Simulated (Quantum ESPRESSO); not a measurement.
# The crystal structure of Sc₂ZnS₄

Sc₂ZnS₄ (space group Fd3̄m, No. 227), a = 10.300 Å. This is the relaxed structure, by PBEsol with D3(BJ) dispersion in Quantum ESPRESSO.

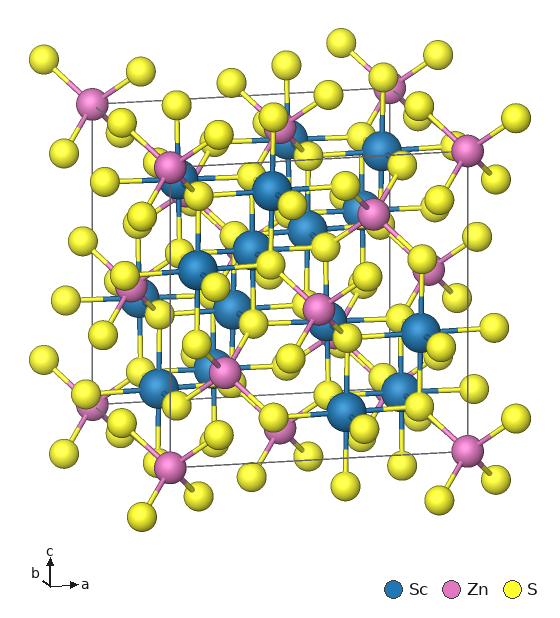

Thin lines mark the conventional cell. Atoms beyond the cell are drawn where they complete the neighbours of those inside.

Around each Sc lie six S, at the corners of an octahedron, 2.53 Å away. Each Zn has four S neighbours, 2.30 Å away, at the corners of a regular tetrahedron. The ScS₆ octahedra share edges with one another. No two ZnS₄ tetrahedra have an atom in common. Each S is bound to three Sc and one Zn. The bonds link all atoms into one three-dimensional net.

The conventional cell holds 8 formula units in 1092.7 Å³, which makes a density of 3.45 g/cm³.

Cost of the run (Quantum ESPRESSO's pw.x, cell relaxation, PBEsol+D3(BJ), Sc2ZnS4, 14 atoms, k-mesh 4×4×4, cutoff 612.3 eV): 9.7 min of wall time on 4 MPI ranks of Arm Neoverse V1, shared host.

[This study's Quantum ESPRESSO runs used version 7.5.]
